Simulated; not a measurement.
# ScCl₃: crystal structure

ScCl₃ (space group R3̄, No. 148), a = 6.362 Å and c = 18.876 Å. This is the relaxed structure, by PBEsol.

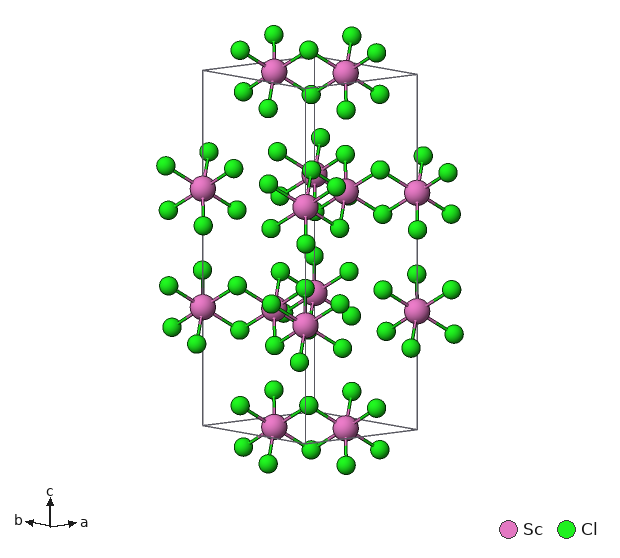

Thin lines mark the conventional cell. Atoms beyond the cell are drawn where they complete the neighbours of those inside.

## Exercises

1. By how many Cl atoms is Sc surrounded, and in which shape?
2. And seen from Cl: to which atoms is it bound?
3. Which formula do these two numbers give?

## Answers

1. Six Cl, at the corners of an octahedron, 2.48 Å away.
2. To two Sc.
3. Each Sc has 6 bonds to Cl and each Cl has 2 to Sc, so there are 6/2 = 3 Cl for each Sc: ScCl₃.

The run says nothing on whether this crystal structure is the stable one.

Measured cost: 23 s on 4 threads of Arm Neoverse V2, shared host (cell relaxation, PBEsol, ScCl3, 8 atoms, k-mesh 5×5×5, cutoff 420 eV).
